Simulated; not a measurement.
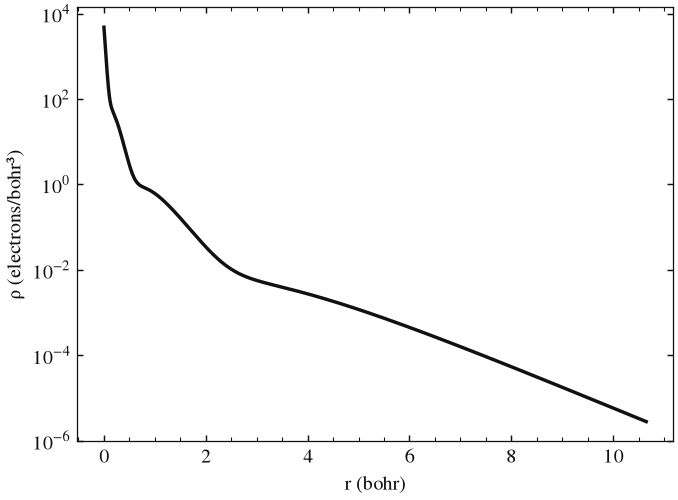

Atomic calcium (Ca) in the configuration [Ar] 4s2. The calculation used the in-house radial solver at this level: non-relativistic Kohn-Sham, exchange-only r2SCAN, spin-polarised, spherical densities, point nucleus.

The plot shows the electron density ρ(r) on a logarithmic scale.

Q: Describe it and give its main numbers.

Answer: The density falls from 4800 electrons/bohr³ at the inner end (r = 0.0025 bohr) to 0.001 at r = 5.18 bohr, a common measure of the size of an atom or ion. The highest occupied orbital, 4s (⟨r⟩ = 4.23 bohr, −3.28 eV), is also the most diffuse and sets the fall-off far out: over the last part drawn ln ρ falls by 1.1 per bohr, against 2√(−2ε) = 0.98 for the pure exponential. At the nucleus d ln ρ/dr is −40 per bohr, near the cusp value −2Z = −40. The steps in the slope mark the shells; the radial density has its minima at 0.12 and 0.66 bohr.

Run time: the run behind this took 0.12 s on one thread (processor not recorded).
